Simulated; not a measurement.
# CH₆AlBS₂: single points with varied inputs

Aim: run CH₆AlBS₂ under a spread of inputs, and see what each costs and gives.

Computed with an electronic-structure code, Gaussian basis. Level: the settings change from run to run.

## 1. The geometry

The geometry comes from an earlier relaxation with PBE0-D4 in a triple-zeta def2 set; it is a stationary point, not always the lowest conformer.

11 atoms, charge 0, spin multiplicity 1.

Atoms are counted from 1 here; the program's logs count them from 0.

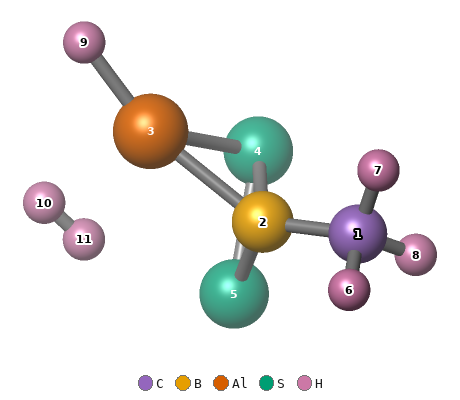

The geometry (carbon purple, boron amber, aluminium orange, sulfur teal, hydrogen pink); atoms are numbered from 1 in the order of the file.

As a file:

```mol
CH6AlBS2
  3D, bonds by distance, orders not assigned

 11 11  0  0  0  0  0  0  0  0999 V2000
   -1.9548    0.3508    0.0418 C   0  0
   -0.4227    0.0963   -0.1656 B   0  0
    1.3368    0.2048    0.8724 Al  0  0
    0.4162   -1.8271    0.1501 S   0  0
    0.2395   -0.8328   -1.6697 S   0  0
   -2.2294    1.2837   -0.4638 H   0  0
   -2.2243    0.4718    1.0936 H   0  0
   -2.5689   -0.4459   -0.3872 H   0  0
    2.3904    0.3689    2.0477 H   0  0
    2.8286    0.2334   -0.5021 H   0  0
    2.2540    0.0392   -0.9966 H   0  0
  1  2  8  0
  1  6  8  0
  1  7  8  0
  1  8  8  0
  2  3  8  0
  2  4  8  0
  2  5  8  0
  3  4  8  0
  3  9  8  0
  4  5  8  0
 10 11  8  0
M  END
```

## 2. B3LYP/cc-pVTZ-DK

Set apart from the defaults: a grid of angular degree 23.

in.yaml reads:

```yaml
crystal:
  periodic: [false, false, false]
  atoms:
    - {symbol: C, position_ang: [-1.954830, 0.350843, 0.041799]}
    - {symbol: B, position_ang: [-0.422679, 0.096285, -0.165627]}
    - {symbol: Al, position_ang: [1.336820, 0.204784, 0.872437]}
    - {symbol: S, position_ang: [0.416174, -1.827132, 0.150113]}
    - {symbol: S, position_ang: [0.239528, -0.832751, -1.669699]}
    - {symbol: H, position_ang: [-2.229448, 1.283688, -0.463764]}
    - {symbol: H, position_ang: [-2.224302, 0.471799, 1.093623]}
    - {symbol: H, position_ang: [-2.568886, -0.445870, -0.387157]}
    - {symbol: H, position_ang: [2.390372, 0.368851, 2.047670]}
    - {symbol: H, position_ang: [2.828600, 0.233449, -0.502143]}
    - {symbol: H, position_ang: [2.254050, 0.039155, -0.996553]}
basis:
  gaussian: {orbitals: cc-pVTZ-DK, final_grid: {core_spheres: 8, valence_spheres: 7, degree: 23}}
hamiltonian: {xc: {name: B3LYP}}
output: {forces: true}
```

Started as:

```console
$ dft run in.yaml --threads 4 --pin off --events-out ev --progress --plain --max-ram 10444MiB
```

What it wrote (excerpt; [...] marks lines left out):

```text
Functional definition: B3LYP
  name "B3LYP"
  cite "Stephens, Devlin, Chabalowski & Frisch, J. Phys. Chem. 98, 11623 (1994) doi:10.1021/j100096a001"
  cite "Becke, Phys. Rev. A 38, 3098 (1988) doi:10.1103/PhysRevA.38.3098"
  cite "Lee, Yang & Parr, Phys. Rev. B 37, 785 (1988) doi:10.1103/PhysRevB.37.785"
  cite "Vosko, Wilk & Nusair, Can. J. Phys. 58, 1200 (1980) doi:10.1139/p80-159"
[...]
1594 factors; their error is unknown
[...]
mean field -30154.03590364 eV, -1108.1403803193 hartree, gradient 3.8e-5 eV, S^2 0.000000; 0 other end points of the search recorded, 0 dependent functions left out
[...]
reference -30154.03618952 eV, -1108.1403908250 hartree; 31, 31 occupied and 215, 215 virtual orbitals, 1594 factors
Total energy: -30154.03618952 eV, -1108.1403908250 hartree
Relativity: scalar
Atom 0 at    -1.954830     0.350843     0.041799 Å, force    -0.087942     0.053947     0.018386 eV/Å
Atom 1 at    -0.422679     0.096285    -0.165627 Å, force    -0.083662     0.263315     0.067248 eV/Å
Atom 2 at     1.336820     0.204784     0.872437 Å, force     0.072353     0.199179     0.275540 eV/Å
Atom 3 at     0.416174    -1.827132     0.150113 Å, force     0.096826    -0.706529     0.505640 eV/Å
Atom 4 at     0.239528    -0.832751    -1.669699 Å, force    -0.064961     0.147732    -0.737314 eV/Å
Atom 5 at    -2.229448     1.283688    -0.463764 Å, force    -0.018331    -0.031981     0.026228 eV/Å
Atom 6 at    -2.224302     0.471799     1.093623 Å, force    -0.012702    -0.002861    -0.048684 eV/Å
Atom 7 at    -2.568886    -0.445870    -0.387157 Å, force     0.008669     0.047993     0.028583 eV/Å
Atom 8 at     2.390372     0.368851     2.047670 Å, force    -0.042801    -0.005522    -0.044148 eV/Å
Atom 9 at     2.828600     0.233449    -0.502143 Å, force    -0.126039    -0.044723    -0.168750 eV/Å
Atom 10 at     2.254050     0.039155    -0.996553 Å, force     0.258590     0.079450     0.077270 eV/Å
Dipole moment:     0.290377     0.294672     0.136050 e Å
```

Run time: 3.6 s. Hardware: 4 threads of Arm Neoverse V2, shared host; peak memory 0.81 GiB.

Largest force 0.874 eV/Å, dipole 2.09 D.

## 3. rPW86-PBE/def2-TZVPD

This run has D3(BJ) dispersion, relativity set to scalar.

Changes to in.yaml since step 2:

```diff
@@ -15,4 +15,4 @@
 basis:
-  gaussian: {orbitals: cc-pVTZ-DK, final_grid: {core_spheres: 8, valence_spheres: 7, degree: 23}}
-hamiltonian: {xc: {name: B3LYP}}
+  gaussian: {orbitals: def2-TZVPD}
+hamiltonian: {xc: {name: rPW86-PBE}, dispersion: d3bj, pseudopotentials: {relativity: scalar}}
 output: {forces: true}
```

Launched as before.

What it wrote (excerpt; [...] marks lines left out):

```text
Functional definition: rPW86-PBE
  name "rPW86-PBE"
  cite "Murray, Lee & Langreth, J. Chem. Theory Comput. 5, 2754 (2009) doi:10.1021/ct900365q"
  cite "Perdew, Burke & Ernzerhof, Phys. Rev. Lett. 77, 3865 (1996) doi:10.1103/PhysRevLett.77.3865"
  parent pbe
[...]
1495 factors; their error is unknown
[...]
mean field -30175.70515188 eV, -1108.9367105041 hartree, gradient 3.3e-5 eV, S^2 0.000000; 0 other end points of the search recorded, 0 dependent functions left out
[...]
reference -30175.70532219 eV, -1108.9367167629 hartree; 31, 31 occupied and 232, 232 virtual orbitals, 1495 factors
Total energy: -30176.03744417 eV, -1108.9489220204 hartree
Relativity: scalar
Atom 0 at    -1.954830     0.350843     0.041799 Å, force     0.022983     0.047535     0.017712 eV/Å
Atom 1 at    -0.422679     0.096285    -0.165627 Å, force    -0.035015     0.121848     0.069240 eV/Å
Atom 2 at     1.336820     0.204784     0.872437 Å, force     0.067319     0.241824     0.200115 eV/Å
Atom 3 at     0.416174    -1.827132     0.150113 Å, force     0.021046    -0.561834     0.400082 eV/Å
Atom 4 at     0.239528    -0.832751    -1.669699 Å, force    -0.005461     0.112982    -0.661713 eV/Å
Atom 5 at    -2.229448     1.283688    -0.463764 Å, force    -0.056997     0.112550    -0.054556 eV/Å
Atom 6 at    -2.224302     0.471799     1.093623 Å, force    -0.051336     0.016336     0.126265 eV/Å
Atom 7 at    -2.568886    -0.445870    -0.387157 Å, force    -0.085059    -0.096367    -0.047912 eV/Å
Atom 8 at     2.390372     0.368851     2.047670 Å, force     0.029939    -0.006132     0.064017 eV/Å
Atom 9 at     2.828600     0.233449    -0.502143 Å, force    -0.001611    -0.006338    -0.041773 eV/Å
Atom 10 at     2.254050     0.039155    -0.996553 Å, force     0.094191     0.017596    -0.071478 eV/Å
Dipole moment:     0.256734     0.257006     0.118000 e Å
```

Wall time 9.5 s (4 threads of Arm Neoverse V2, shared host); peak memory 0.5 GiB.

Largest force 0.690 eV/Å, dipole 1.83 D.

## 4. r2SCAN/STO-3G

Set apart from the defaults: coordinates scaled by 1.12, rVV10 dispersion.

in.yaml reads:

```yaml
crystal:
  periodic: [false, false, false]
  atoms:
    - {symbol: C, position_ang: [-2.189410, 0.392944, 0.046815]}
    - {symbol: B, position_ang: [-0.473400, 0.107839, -0.185503]}
    - {symbol: Al, position_ang: [1.497238, 0.229358, 0.977130]}
    - {symbol: S, position_ang: [0.466115, -2.046388, 0.168127]}
    - {symbol: S, position_ang: [0.268271, -0.932681, -1.870063]}
    - {symbol: H, position_ang: [-2.496982, 1.437730, -0.519416]}
    - {symbol: H, position_ang: [-2.491218, 0.528415, 1.224858]}
    - {symbol: H, position_ang: [-2.877152, -0.499374, -0.433615]}
    - {symbol: H, position_ang: [2.677217, 0.413113, 2.293390]}
    - {symbol: H, position_ang: [3.168032, 0.261462, -0.562400]}
    - {symbol: H, position_ang: [2.524536, 0.043853, -1.116139]}
basis:
  gaussian: {orbitals: STO-3G}
hamiltonian: {xc: {name: r2SCAN}, dispersion: rvv10}
```

Launched as before.

What it wrote (excerpt; [...] marks lines left out):

```text
Functional definition: r2SCAN+rVV10
  name "r2SCAN+rVV10"
  cite "Furness, Kaplan, Ning, Perdew & Sun, J. Phys. Chem. Lett. 11, 8208 (2020) doi:10.1021/acs.jpclett.0c02405"
  cite "Furness, Kaplan, Ning, Perdew & Sun, J. Phys. Chem. Lett. 11, 9248 (2020) doi:10.1021/acs.jpclett.0c03077"
  cite "Vydrov & Van Voorhis, J. Chem. Phys. 133, 244103 (2010) doi:10.1063/1.3521275"
  cite "Sabatini, Gorni & de Gironcoli, Phys. Rev. B 87, 041108(R) (2013) doi:10.1103/PhysRevB.87.041108"
  cite "Ning et al., Phys. Rev. B 106, 075422 (2022) doi:10.1103/PhysRevB.106.075422"
  parent "r2scan"
[...]
508 factors; integrals over basis functions are off by at most 1.3e-4 eV
[...]
mean field -29728.09575504 eV, -1092.4873685706 hartree, gradient 1.7e-5 eV, S^2 0.000000; 0 other end points of the search recorded, 0 dependent functions left out
reference -29728.09576237 eV, -1092.4873688400 hartree; 31, 31 occupied and 12, 12 virtual orbitals, 508 factors
Total energy: -29728.09576237 eV, -1092.4873688400 hartree
```

Run time: 2 s. Hardware: 4 threads of Arm Neoverse V2, shared host.

## 5. B3LYP5/cc-pVDZ

This run has atoms shaken by 0.03 Å, high accuracy.

in.yaml reads:

```yaml
crystal:
  periodic: [false, false, false]
  atoms:
    - {symbol: C, position_ang: [-1.940907, 0.338417, 0.020319]}
    - {symbol: B, position_ang: [-0.462148, 0.088954, -0.208828]}
    - {symbol: Al, position_ang: [1.344338, 0.166493, 0.885895]}
    - {symbol: S, position_ang: [0.386403, -1.831760, 0.186604]}
    - {symbol: S, position_ang: [0.189812, -0.813006, -1.702081]}
    - {symbol: H, position_ang: [-2.286533, 1.288363, -0.448027]}
    - {symbol: H, position_ang: [-2.220912, 0.449609, 1.168075]}
    - {symbol: H, position_ang: [-2.559720, -0.424789, -0.388024]}
    - {symbol: H, position_ang: [2.394024, 0.363487, 2.041995]}
    - {symbol: H, position_ang: [2.820142, 0.240551, -0.525977]}
    - {symbol: H, position_ang: [2.226389, 0.028834, -1.022902]}
basis:
  gaussian: {orbitals: cc-pVDZ}
hamiltonian: {xc: {name: B3LYP5}}
accuracy: high
```

Launched as before.

What it wrote (excerpt; [...] marks lines left out):

```text
Functional definition: B3LYP5
  name "B3LYP5"
  cite "Stephens, Devlin, Chabalowski & Frisch, J. Phys. Chem. 98, 11623 (1994) doi:10.1021/j100096a001"
  cite "Becke, Phys. Rev. A 38, 3098 (1988) doi:10.1103/PhysRevA.38.3098"
  cite "Lee, Yang & Parr, Phys. Rev. B 37, 785 (1988) doi:10.1103/PhysRevB.37.785"
  cite "Vosko, Wilk & Nusair, Can. J. Phys. 58, 1200 (1980) doi:10.1139/p80-159"
[...]
2692 factors; integrals over basis functions are off by at most 3.9e-9 eV
[...]
mean field -30073.61414842 eV, -1105.1849353267 hartree, gradient 5.6e-8 eV, S^2 0.000000; 0 other end points of the search recorded, 0 dependent functions left out
reference -30073.61419531 eV, -1105.1849370499 hartree; 31, 31 occupied and 81, 81 virtual orbitals, 2692 factors
Total energy: -30073.61419531 eV, -1105.1849370499 hartree
```

Run time: 3.8 s. Hardware: 4 threads of Arm Neoverse V2, shared host; peak memory 0.54 GiB.

## 6. BLYP/def2-TZVP

This run has unrestricted orbitals, atoms shaken by 0.03 Å.

in.yaml reads:

```yaml
crystal:
  periodic: [false, false, false]
  atoms:
    - {symbol: C, position_ang: [-1.952731, 0.341912, 0.062836]}
    - {symbol: B, position_ang: [-0.479935, 0.127615, -0.173334]}
    - {symbol: Al, position_ang: [1.352194, 0.196938, 0.930221]}
    - {symbol: S, position_ang: [0.405258, -1.845958, 0.178217]}
    - {symbol: S, position_ang: [0.251277, -0.796266, -1.676337]}
    - {symbol: H, position_ang: [-2.234104, 1.260897, -0.428597]}
    - {symbol: H, position_ang: [-2.255245, 0.524483, 1.159376]}
    - {symbol: H, position_ang: [-2.567467, -0.405476, -0.352748]}
    - {symbol: H, position_ang: [2.358936, 0.322364, 2.056855]}
    - {symbol: H, position_ang: [2.812382, 0.194444, -0.540829]}
    - {symbol: H, position_ang: [2.225544, 0.089410, -1.019701]}
basis:
  gaussian: {orbitals: def2-TZVP}
magnetization: {spin_polarized: true, initial_magnetization: 0}
hamiltonian: {xc: {name: BLYP}}
output: {forces: true}
```

The command is unchanged.

What it wrote (excerpt; [...] marks lines left out):

```text
Functional definition: BLYP
  name "BLYP"
  cite "Becke, Phys. Rev. A 38, 3098 (1988) doi:10.1103/PhysRevA.38.3098"
  cite "Lee, Yang & Parr, Phys. Rev. B 37, 785 (1988) doi:10.1103/PhysRevB.37.785"
[...]
1394 factors; their error is unknown
[...]
mean field -30078.73356026 eV, -1105.3730702416 hartree, gradient 1.5e-5 eV, S^2 0.000000; 0 other end points of the search recorded, 0 dependent functions left out
[...]
reference -30078.73396444 eV, -1105.3730850950 hartree; 31, 31 occupied and 178, 178 virtual orbitals, 1394 factors
Total energy: -30078.73396444 eV, -1105.3730850950 hartree
Atom 0 at    -1.952731     0.341912     0.062836 Å, force    -0.926248     1.291241     2.190574 eV/Å
Atom 1 at    -0.479935     0.127615    -0.173334 Å, force     2.301337    -0.210627     0.326298 eV/Å
Atom 2 at     1.352194     0.196938     0.930221 Å, force    -1.374060     0.009035    -1.049621 eV/Å
Atom 3 at     0.405258    -1.845958     0.178217 Å, force     0.178468    -0.226418    -0.062245 eV/Å
Atom 4 at     0.251277    -0.796266    -1.676337 Å, force    -0.333441    -0.117380    -0.098970 eV/Å
Atom 5 at    -2.234104     1.260897    -0.428597 Å, force    -0.238473     0.748849    -0.411142 eV/Å
Atom 6 at    -2.255245     0.524483     1.159376 Å, force     0.437085    -0.394091    -1.258863 eV/Å
Atom 7 at    -2.567467    -0.405476    -0.352748 Å, force    -0.976608    -1.237314    -0.502614 eV/Å
Atom 8 at     2.358936     0.322364     2.056855 Å, force     0.753123     0.075869     0.841146 eV/Å
Atom 9 at     2.812382     0.194444    -0.540829 Å, force     0.440217     0.161035     0.342887 eV/Å
Atom 10 at     2.225544     0.089410    -1.019701 Å, force    -0.261401    -0.100199    -0.317451 eV/Å
Dipole moment:     0.212154     0.293841     0.138832 e Å
```

Wall time 3.7 s (4 threads of Arm Neoverse V2, shared host); peak memory 0.34 GiB.

Largest force 2.706 eV/Å, dipole 1.86 D, ⟨S²⟩ 0.000.

(Part 1 of 2 ends here.)
